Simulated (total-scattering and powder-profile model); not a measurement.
# Reading crystallite size from peak widths: Mg₃Al₈FeSi₆

Mg₃Al₈FeSi₆ in the hexagonal space group P6̄2m, with a = 6.620 Å and c = 7.920 Å. The lines were simulated for Cu Kα₁ radiation with everything equal but the crystallites: large ones, ones of 12 nm and 8 nm, and ones with a microstrain of 0.1 %. The left panel shows the shape that the simulation gives one line, without its neighbours; the right one shows the widths of all lines.

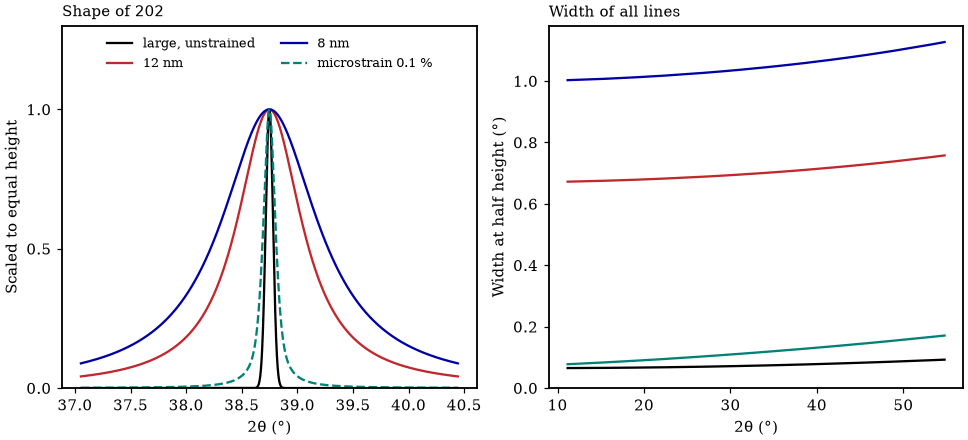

(202) at 38.7° is 0.077° wide for large, unstrained crystallites, which is the instrument's share, and 1.059° for crystallites of 8 nm. Scherrer's formula D = 0.9λ/(β cos θ), with the difference of 0.982° as β, gives 8.6 nm, close to the 8 nm put in. Microstrain, a spread of the lattice constants, broadens lines by 4ε tan θ and so acts most at high angles (0.078° to 0.171° wide over this range at 0.1 %), while the size broadens them by 1/cos θ, nearly evenly at low angles. That difference tells the two apart.
